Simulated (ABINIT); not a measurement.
# Bands of AlPO₄ along high-symmetry lines

AlPO₄ in the tetragonal space group I4̄; a = 5.021 Å and c = 7.378 Å. These bands were computed with LDA in ABINIT (a plane-wave cutoff of 980 eV). Dots are the computed points. Zero is the top of the valence band.

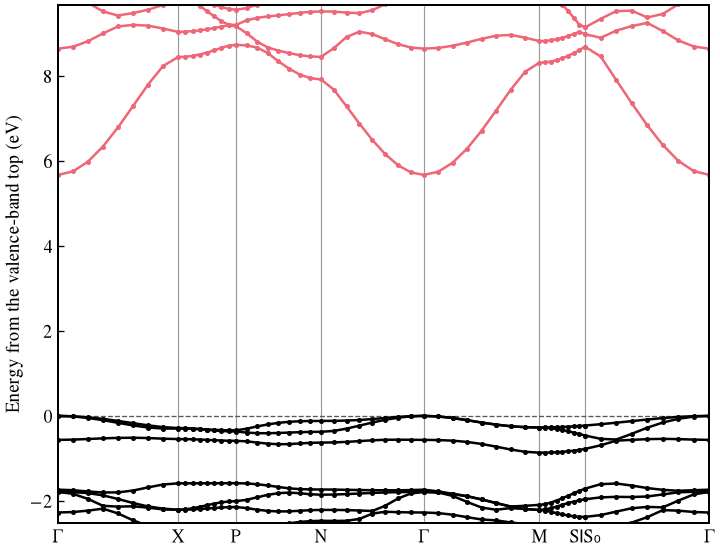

Both band edges lie at Γ on this path. The gap is 5.67 eV and direct on this path, to within 0.01 eV. The top valence bands (3 of them) reach down to −0.9 eV. Gaps from LDA tend to fall short of measured ones, often by a third or more. The structure is taken as given: this run doesn't tell whether it is the form that the compound takes at room conditions.

| point | highest filled (eV) | lowest empty (eV) | difference (eV) |
| --- | --- | --- | --- |
| Γ | 0.00 | 5.67 | 5.67 |
| X | −0.29 | 8.45 | 8.74 |
| P | −0.34 | 8.74 | 9.08 |
| N | −0.12 | 7.92 | 8.04 |
| M | −0.27 | 8.32 | 8.59 |
| S | −0.23 | 8.69 | 8.92 |
| S₀ | −0.23 | 8.69 | 8.92 |

Measured cost of this study's runs, whether or not they are used above (ABINIT, LDA, AlPO4, 6 atoms, cutoff 36 Ha), all on 8 MPI ranks of Arm Neoverse V2, shared host:

| run | k-mesh | wall time |
| --- | --- | --- |
| SCF | 6×6×6 | 39 s |
| bands | – | 33 s |

Each time is that of one step. Some steps read the files of earlier runs, which need not all be listed here.
